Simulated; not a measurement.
## Single-point calculation of B$_{3}$SiH$_{5}$

- system: B$_{3}$SiH$_{5}$
- method: RHF-CCSD(T), frozen core/def2-TZVPP

The geometry comes from this level: PBE0-D4/def2-TZVP.

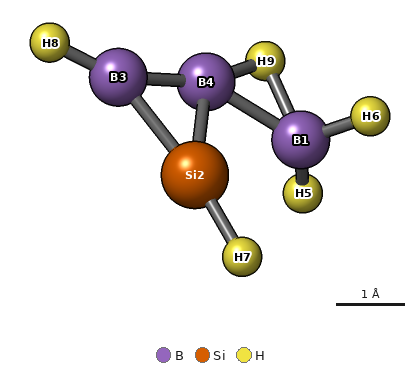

*The input geometry (ball-and-stick view, seen at a tilt; atoms are numbered from 1 in the order of the input).*

## The input
```yaml
crystal:
  periodic: [false, false, false]
  atoms:
    - {symbol: B, position_ang: [-0.120053, 1.238354, -0.204341]}
    - {symbol: Si, position_ang: [0.372568, -0.883685, -0.828158]}
    - {symbol: B, position_ang: [-0.002363, -1.672514, 0.833873]}
    - {symbol: B, position_ang: [-0.210633, -0.118393, 0.772520]}
    - {symbol: H, position_ang: [-1.105877, 1.650526, -0.742572]}
    - {symbol: H, position_ang: [0.850387, 1.937017, -0.164387]}
    - {symbol: H, position_ang: [0.732612, -0.528803, -2.224223]}
    - {symbol: H, position_ang: [-0.022982, -2.700261, 1.415240]}
    - {symbol: H, position_ang: [-0.493657, 1.077758, 1.142046]}
basis:
  gaussian: {orbitals: def2-TZVPP}
correlation: {method: ccsd_t}
```

Hardware: 2 threads of Arm Neoverse V2, 23 GiB of memory available, shared host.

Run as:
```bash
dft run in.yaml --threads 2 --pin off --events-out ev --progress --plain --max-ram 4352MiB
```

## Log
```
Functional definition: HF
  name "HF"
  cite "Fock, Z. Phys. 61, 126 (1930) doi:10.1007/BF01340294"
  parent pbe
  exchange = exact_x
  correlation = 0
1189 factors; integrals over basis functions are off by at most 1.2e-3 eV
mean field evaluation 1: about -9950.2049 eV, gradient 2.8e1 eV
mean field evaluation 2: about -9950.4899 eV, gradient 2.8e1 eV
mean field evaluation 4: about -9953.5375 eV, gradient 4.3e0 eV
mean field evaluation 8: about -9953.6275 eV, gradient 2.6e-1 eV
mean field evaluation 16: about -9953.6283 eV, gradient 1.6e-6 eV
mean field -9953.62832298 eV, -365.7890940580 hartree, gradient 1.6e-6 eV, S^2 0.000000; 0 other end points of the search recorded, 0 dependent functions left out
8 core orbitals not correlated: weight in the atoms' cores, before any rotation towards them, 1.000 or more for the frozen orbitals, at most 0.000 for the correlated occupied ones
reference -9953.62832298 eV, -365.7890940580 hartree; 9, 9 occupied and 188, 188 virtual orbitals, 1189 factors
second order -12.31605507 eV of doubles, -0.00000000 eV of singles
cycle   1  -12.88982934 eV  change   -5.7e-1 eV  update   9.6e-2
cycle   2  -13.28864645 eV  change   -4.0e-1 eV  update   2.9e-2
cycle   3  -13.36669504 eV  change   -7.8e-2 eV  update   1.4e-2
cycle   4  -13.36170696 eV  change    5.0e-3 eV  update   3.8e-3
cycle   5  -13.36077305 eV  change    9.3e-4 eV  update   1.9e-3
cycle   6  -13.36058259 eV  change    1.9e-4 eV  update   6.6e-4
cycle   7  -13.36055506 eV  change    2.8e-5 eV  update   2.5e-4
cycle   8  -13.36063527 eV  change   -8.0e-5 eV  update   9.2e-5
cycle   9  -13.36063535 eV  change   -7.2e-8 eV  update   3.2e-5
cycle  10  -13.36061793 eV  change    1.7e-5 eV  update   1.2e-5
```

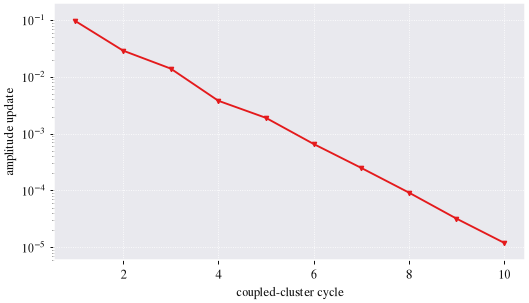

*Convergence of the coupled-cluster equations: amplitude update against the coupled-cluster cycle.*

The residual falls at every step.

```
perturbative correction -0.74788428 eV, -0.0274842402 hartree
Total energy: -9967.73682519 eV, -366.3075719511 hartree
```

## Results in brief

```json
{"quantity": "outcome", "value": "converged"}
{"quantity": "total energy", "value": "−9967.7368 eV"}
{"quantity": "mean-field energy", "value": "−9953.6283 eV"}
{"quantity": "CCSD correlation", "value": "−13.3606 eV"}
{"quantity": "(T) correction", "value": "−0.7479 eV"}
{"quantity": "T1 diagnostic", "value": "0.015"}
{"quantity": "SCF solution under orbital rotations", "value": "stable"}
{"quantity": "wall time", "value": "46 s (CPU time 90 s)"}
{"quantity": "peak memory", "value": "2.5 GiB"}
```
